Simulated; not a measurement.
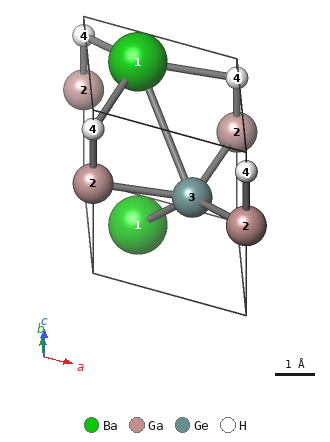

Figure 1. The input geometry (ball-and-stick view of the cell of the calculation, seen at an oblique angle; atoms are numbered from 1 in the order of the input). An atom can appear more than once, as a periodic image.

**Single-point calculation, with input and output: BaGaGeH**

System: BaGaGeH (4 atoms in the cell).
Method: DFT PBEsol, scalar-relativistic, plane waves, PAW, no spin polarisation.

The structure derives from an entry of the Crystallography Open Database. It belongs to a series of runs on one base structure; here: strain +0.030 along x and y, -0.030 along z, atoms carried along. Figures and captions count atoms from 1; the log counts them from 0 in places.

Input:
```yaml
crystal:
  lattice:
    - [4.507072233, 0.0, 0.0]
    - [-2.2535361165, 3.9032390505, 0.0]
    - [0.0, 0.0, 5.110639]
  atoms:
    - { symbol: Ba, position: [0.3333333333, 0.6666666667, 0.0] }
    - { symbol: Ga, position: [0.0, 0.0, 0.5506] }
    - { symbol: Ge, position: [0.6666666667, 0.3333333333, 0.4463] }
    - { symbol: H, position: [0.0, 0.0, 0.883] }
basis:
  ecutwfc: 420
kpoints:
  mp_grid: { grid: [12, 12, 10] }
hamiltonian:
  xc: pbesol
scf:
  occupations: { method: gaussian, width: 0.15 }
output:
  forces: true
  stress: true
  eigenvalues: true
  write_density: true
  write_potential: true
  elf: true
  volumetric_format: npy
```

Machine: 1 thread of Arm Neoverse V1, 24 GiB of memory available, shared host.

Run as:
```bash
dft run input.yaml --threads 1 --pin off --max-ram 2560MiB --backend cpu --events-out ev --progress --plain --runs-dir out
```

The program's output:
```
Engine: dft, aarch64-unknown-linux-gnu
Pseudopotentials: kind: paw
Pseudopotential: Ba, paw, valence charge 10, recommended cutoff 420 eV (normal), Ba.paw
Pseudopotential: Ga, paw, valence charge 13, recommended cutoff 420 eV (normal), Ga.paw
Pseudopotential: Ge, paw, valence charge 14, recommended cutoff 420 eV (normal), Ge.paw
Pseudopotential: H, paw, valence charge 1, recommended cutoff 420 eV (normal), H.paw
Functional definition: PBEsol
  exchange = pbesol_x
  correlation = pbesol_c
Crystal: 4 atoms, lattice volume = 89.907 Å³
Basis set: ecut = 420 eV, 1787 PW (Γ), exchange–correlation on 64×64×72 points (8 copies of the dense FFT grid, shifted against one another)
Bands: 23, of which v1, the nominal top of the filled ones, is band 19 counted from 1 (18 counted from 0)
Symmetry: 6 space group operations
Space group: P3m1 (ITA 156), of the structure as read, at distance tolerance 4.5e-5 Å
k-points: 162 of 1440 (time reversal used)
Non-local potential: Ba, projectors of the file, l = 0: 3, l = 1: 2, l = 2: 2, l = 3: 2
Non-local potential: Ga, projectors of the file, l = 0: 2, l = 1: 2, l = 2: 3, l = 3: 1
Non-local potential: Ge, projectors of the file, l = 0: 2, l = 1: 2, l = 2: 3, l = 3: 1
Non-local potential: H, projectors of the file, l = 0: 2, l = 1: 1
PAW form: soft (Blöchl's): semilocal exchange-correlation on the pseudo side does not see the compensation charge
PAW frozen core: Ba, regenerated for the run's functional, and the local potential with it (the file was generated under x = pbe(κ = 0.804, μ = 0.2195149727645171), c = pbe(β = 0.06672455060314922))
PAW frozen core: Ga, regenerated for the run's functional, and the local potential with it (the file was generated under x = pbe(κ = 0.804, μ = 0.2195149727645171), c = pbe(β = 0.06672455060314922))
PAW frozen core: Ge, regenerated for the run's functional, and the local potential with it (the file was generated under x = pbe(κ = 0.804, μ = 0.2195149727645171), c = pbe(β = 0.06672455060314922))
PAW one-centre angular grid: Ba, 194 points (default); XC on 64 Gauss nodes
PAW one-centre angular grid: Ga, 590 points (default); XC on 64 Gauss nodes
PAW one-centre angular grid: Ge, 590 points (default); XC on 64 Gauss nodes
PAW one-centre angular grid: H, 110 points (default); XC on 64 Gauss nodes
Initial density: superposition of atomic densities (neutral atoms: chi_scale 0, normalization atom), corrected by the library's trained network
Initial wavefunctions: pseudopotential atomic-orbital guess
Functional: x = pbesol(κ = 0.804, μ = 0.12345679012345678), c = pbesol(β = 0.046)
SCF iter   1: F=—  HF=-13877.029352 eV  |F-HF|=—  |Δ(HF+E_count)|=         —  Δρ=3.80e-3  dr2=1.45e-2  ethr=1.77e-3  ⟨swp⟩=6.9  Hψ=18362  notcnv=0
preconditioner: auto → Kerker (q_TF=auto, 2.364 Å⁻¹)  [metal: Δε(μ)=0.152 eV  Ē_g=12.804 eV  σ=0.150 eV  W_gap=0.48  n_scr=20 (ndim 8)  ℏωp=20.0 eV  f_vac=0.000  D(μ)=0.06/eV (n_scr^D=0)]
SCF iter   2: F=—  HF=-13877.025320 eV  |F-HF|=—  |Δ(HF+E_count)|=   4.03e-3  Δρ=2.21e-3  dr2=6.55e-3  ethr=3.83e-5  ⟨swp⟩=1.1  Hψ=5073  notcnv=0
preconditioner: auto → Resta (q_TF=auto, 2.364 Å⁻¹)  ε∞=3.4  [insulator: Δε(μ)=0.159 eV  Ē_g=12.819 eV  σ=0.150 eV  W_gap=0.50  n_scr=20 (ndim 8)  ℏωp=20.0 eV  f_vac=0.000  D(μ)=0.05/eV (n_scr^D=0)  ε∞_Penn≈3.4]
SCF iter   3: F=—  HF=-13877.023491 eV  |F-HF|=—  |Δ(HF+E_count)|=   1.83e-3  Δρ=3.40e-4  dr2=7.64e-5  ethr=1.72e-5  ⟨swp⟩=2.0  Hψ=4538  notcnv=0
SCF iter   4: F=—  HF=-13877.023528 eV  |F-HF|=—  |Δ(HF+E_count)|=   3.67e-5  Δρ=1.54e-4  dr2=1.84e-5  ethr=2.01e-7  ⟨swp⟩=2.0  Hψ=6624  notcnv=0
SCF iter   5: F=—  HF=-13877.023535 eV  |F-HF|=—  |Δ(HF+E_count)|=   6.81e-6  Δρ=8.05e-5  dr2=5.60e-6  ethr=4.84e-8  ⟨swp⟩=2.0  Hψ=6647  notcnv=0
SCF iter   6: F=—  HF=-13877.023530 eV  |F-HF|=—  |Δ(HF+E_count)|=   4.85e-6  Δρ=1.59e-5  dr2=1.77e-7  ethr=1.47e-8  ⟨swp⟩=2.0  Hψ=6645  notcnv=0
SCF iter   7: F=-13877.023530 eV  HF=-13877.023530 eV  |F-HF|=7.40e-8  |Δ(HF+E_count)|=   1.15e-7  Δρ=7.98e-6  dr2=4.42e-8  ethr=2.63e-10  ⟨swp⟩=9.7  Hψ=30615  notcnv=0
SCF 1 converged in 7 iterations: F = -13877.023530 eV  dr2 = 4.42e-8
  greatest PAW one-centre occupation: 0.998 electrons in one spin orbital (limit 2), on the Ge atom at site 2 (counted from 0), in its partial waves of l = 2
```

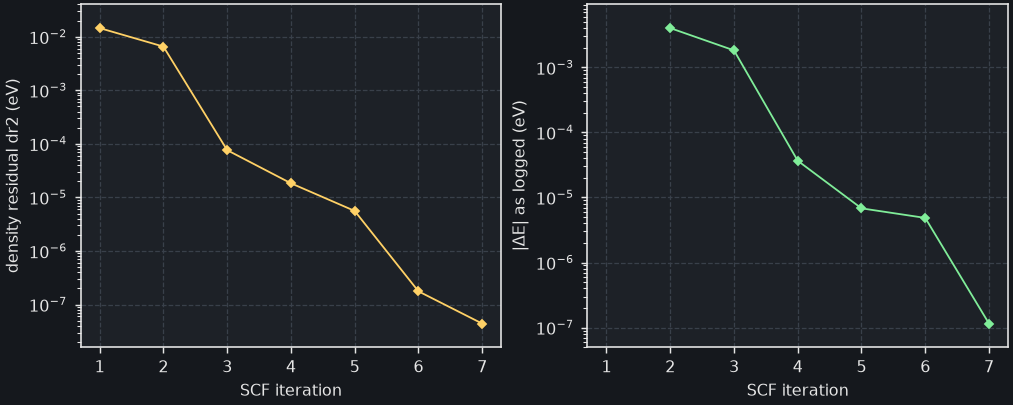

Figure 2. Convergence of the self-consistent field: density residual dr2 and size of the energy change against the SCF iteration. The residual falls at every step.

```
SCF converged after 7 iterations
Free energy (F): -13877.023530 eV
Harris-Foulkes:  -13877.023530 eV  (|F-HF|=7.40e-8)
Internal energy: -13877.022920 eV  (E = F + TS)
E sigma→0 (E₀):  -13877.023225 eV
Entropy (-TS):   -0.000610 eV (-0.153 meV/atom)
Fermi energy:    7.961678 eV
--- Per-component energies (eV) ---
  E_band       = -255.162992
  E_kinetic    = 407.115409
  E_local      = -5157.557340  (includes V_loc(G=0)·N_el)
  E_nonlocal   = 903.373339
  E_hartree    = 2310.195688
  E_xc         = -318.643542
  E_vxc        = -269.236398  (∫ρ·V_xc dr)
  E_paw        = -9067.814487  (= ΣΔE_a)
  E_vpaw       = -759.266005  (= ΣTr[D̂ρ^β])
  E_aug_tail   = -0.000972  (compensation charges beyond the density's cutoff)
  E_ewald      = -2955.623363
  E_core_change = 1.932347  (= ΣΔE_core)
  E_smearing   = -0.000610  (= −TS)
  E_closure    = 0.000000  (closes the sum)
  Σ components = -13877.023530   (vs F -13877.023530, Δ=0.00e0)
--- Forces (eV/Å), atoms counted from 1 ---
  atom   1  Ba     0.00000000    -0.00000000     0.05384286
  atom   2  Ga     0.00000000     0.00000000    -0.17677617
  atom   3  Ge     0.00000000    -0.00000000    -0.09625198
  atom   4  H      0.00000000     0.00000000     0.21915930
  max |Σ_I F_I| component: 2.60e-5 eV/Å
--- Stress (GPa, compression-positive) ---
       -5.467369       0.000000      -0.000000
        0.000000      -5.467369      -0.000000
       -0.000000      -0.000000      -1.424339
  P = ⅓ Tr σ = -4.1197 GPa (-41.197 kbar)
--- Band table (eV; the first three rows and the last of 162) ---
  k-point 0: bands = ["-19.6357", "-15.8955", "-15.8955", "-15.8303", "-15.8303", "-15.8118", "-6.8547", "-6.7904", "-6.7904", "-6.7596", "-6.7596", "-4.9735", "-4.6831", "-4.6831", "-1.6724", "3.3181", "6.8532", "7.2074", "7.2074", "7.9939", "11.0072", "11.0072", "11.6512"]
  k-point 1: bands = ["-19.6354", "-15.8955", "-15.8955", "-15.8303", "-15.8303", "-15.8117", "-6.8542", "-6.7903", "-6.7903", "-6.7598", "-6.7598", "-5.0035", "-4.6820", "-4.6820", "-1.6023", "3.2271", "6.8597", "7.2426", "7.2426", "8.0573", "10.6810", "10.6810", "11.4337"]
  k-point 2: bands = ["-19.6344", "-15.8955", "-15.8955", "-15.8303", "-15.8303", "-15.8117", "-6.8530", "-6.7900", "-6.7900", "-6.7603", "-6.7603", "-5.0782", "-4.6794", "-4.6794", "-1.4152", "2.9856", "6.9077", "7.3419", "7.3419", "8.1825", "10.1914", "10.1914", "11.0215"]
  k-point 161: bands = ["-19.5990", "-15.8950", "-15.8949", "-15.8310", "-15.8300", "-15.8102", "-6.8406", "-6.8002", "-6.7811", "-6.7694", "-6.7588", "-5.0565", "-4.9617", "-4.9418", "0.2447", "1.0432", "4.5692", "5.6519", "7.2184", "11.0817", "11.1574", "11.4312", "12.5140"]
```

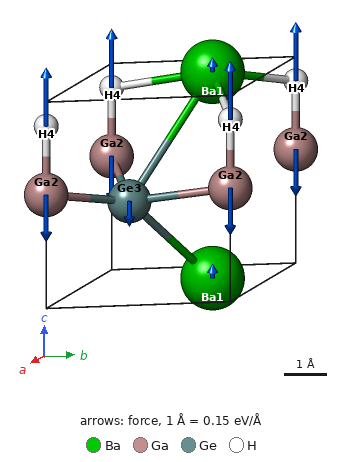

Figure 3. Forces on the atoms as blue arrows (ball-and-stick view of the cell of the calculation, seen slightly off an axis; atoms are numbered from 1 in the order of the input). The largest act on H4 (0.22 eV/Å); Ga2 (0.18 eV/Å); Ge3 (0.10 eV/Å). The geometry is not a stationary point of this energy.

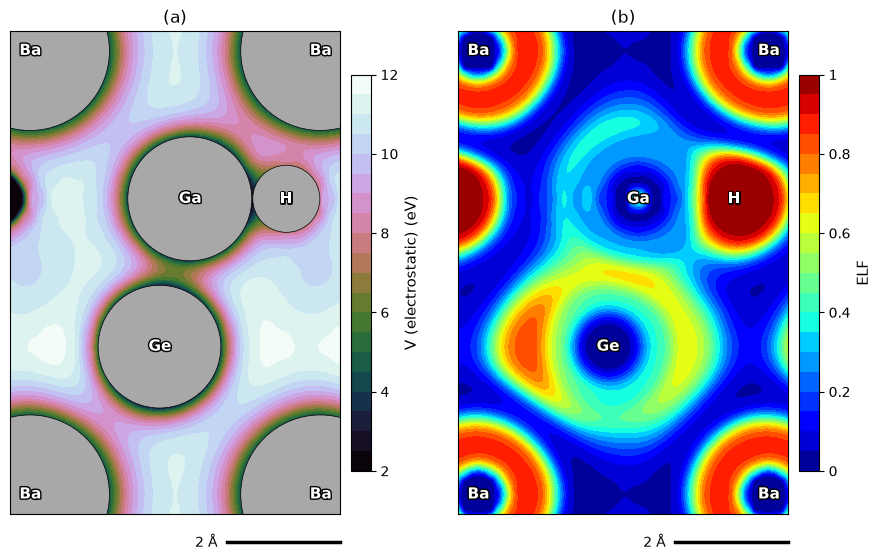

Figure 4. (a) electrostatic potential (local pseudopotential plus Hartree) felt by an electron; (b) electron localisation function on the (110) plane of the conventional cell. Grey discs, where drawn, cover atomic cores. Atoms in the plane: Ba, Ga, Ge and H. Ga–H (1.70 Å): the ELF climbs to about 1 towards the hydrogen, as it does in any bond to H. Ga–Ge (2.66 Å): the ELF is about 0.65 at the midpoint. Ba–H (2.67 Å): the ELF climbs to about 1 towards the hydrogen. Ba–Ge (3.46 Å): the ELF peaks at about 0.60 in the valence shell of Ge, 1.3 Å from its nucleus, and drops to about 0.10 between the two atoms (a largely ionic contact). Ba–Ge (3.84 Å): the ELF peaks at about 0.55 in the valence shell of Ge, 1.3 Å from its nucleus, and drops to about 0.10 between the two atoms, as expected for ionic bonding with no shared pair. The strong features right at Ba lie inside the PAW spheres (semicore, d or f shells) and say nothing about bonding. Outside the cores the potential energy rises away from the atoms and is highest about 1.9 Å from the nearest atoms; outside the discs it spans about 9 eV, and its zero is arbitrary. The fields are those of the smooth PAW valence density.

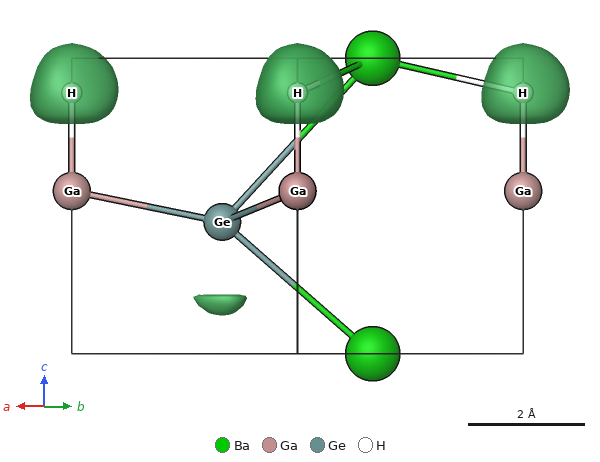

Figure 5. Isosurface of the electron localisation function at 0.8 (green), seen along [110]. Core shells and regions of very low density are left out. Sticks mark near contacts. The outline is the cell set on symmetry axes. Along the contacts the grid gives the following. Ga–H (1.70 Å): the ELF climbs to about 1 towards the hydrogen. Ga–Ge (2.66 Å): the ELF is about 0.65 at the midpoint.

Results in brief:

- outcome: converged
- space group (tolerance 0.01 Å): P3m1 (156)
- electrons treated: 38
- free energy: −13877.0235 eV
- Fermi energy: 7.962 eV
- gap on the k-point mesh: 0.16 eV
- pressure: −4.12 GPa
- largest force (length of the vector): 0.219 eV/Å
- wall time: 49 s
- peak memory: 0.54 GiB
